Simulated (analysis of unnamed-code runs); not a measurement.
# A hopping polaron: hole on O in K₂WO₄

In K₂WO₄ (C2/m) one electron was removed, and the hole traps itself on an O atom with the lattice distorted round it. The picture follows the energy (PBEsol+U, 56 atoms) while all atoms move in a straight line from the structure with the hole on one atom to that with it on another, 2.3 Å away, keeping the lowest state found at each point.

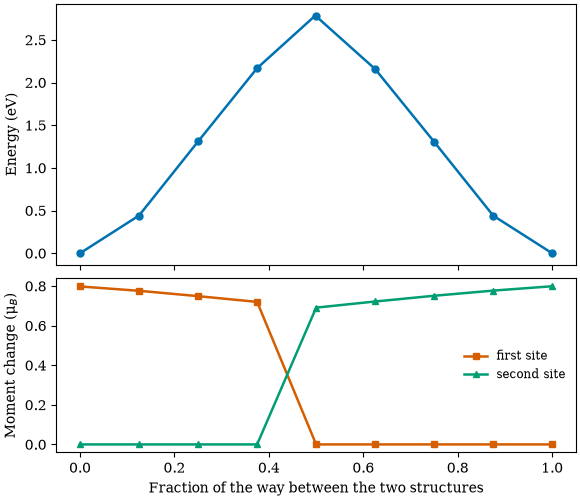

The energy rises to about 2.78 eV, where the state with the hole on the first atom crosses that with it on the second, 0.50 of the way along, and both ends are alike. At the start the hole sits on the first O atom, whose moment differs from that in the host by 0.80 μB; at the end it sits on the second. The straight line between the structures isn't the lowest path, and only a few of its points were run, so this is a rough figure for the barrier. Both the trapping and the barrier depend on the U that was chosen. Whether K₂WO₄ takes this structure at room conditions isn't tested here.

Unless a measurement is named, the values are calculated.

Wall times in the study that this comes from, which may hold more runs than are used here (K2WO4, 56 atoms, k-mesh 1×1×1, cutoff 420 eV), all on 8 threads of Arm Neoverse V2, shared host:

| run | level | charge | runs | wall time |
| --- | --- | --- | --- | --- |
| relaxation of atoms | PBEsol+U | 0 | 1 | 21 s |
| relaxation of atoms | PBEsol+U, spin-polarised | +1 | 2 | 4.6 to 4.9 min each |
| SCF, from a saved state | PBEsol+U, spin-polarised | +1 | 10 | 15 to 18 s each |
| SCF | PBEsol+U, spin-polarised | +1 | 1 | 27 s |

Each time is that of one step. Some steps read the files of earlier runs, which need not all be listed here.
